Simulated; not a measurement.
# Counting the atoms in a cell of CsAu

CsAu in the cubic space group Pm3̄m, with a = 4.045 Å. This is the relaxed structure, by LDA.

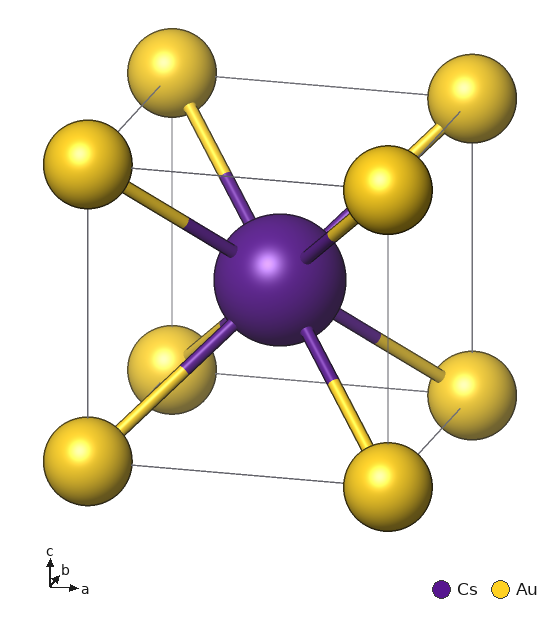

An atom on a face belongs half to this cell, one on an edge a quarter and one at a corner an eighth, since the neighbouring cells share it. That gives:

| element | place | drawn | share of each | atoms |
| --- | --- | --- | --- | --- |
| Cs | inside | 1 | 1 | 1 |
| Au | at a corner | 8 | 1/8 | 1 |

So the cell holds 1 Cs and 1 Au, which is one formula unit of CsAu.

Its volume is 66.19 Å³ and the atoms in it weigh 329.87 u, so the density is 329.87 × 1.6605 / 66.19 = 8.28 g/cm³.

The relaxed cell's volume is 14.3 % smaller than the measured one.

Cost of the run (cell relaxation, LDA, CsAu, 2 atoms, k-mesh 8×8×8, cutoff 420 eV): 3.3 s of wall time on 4 threads of Arm Neoverse V2, shared host.
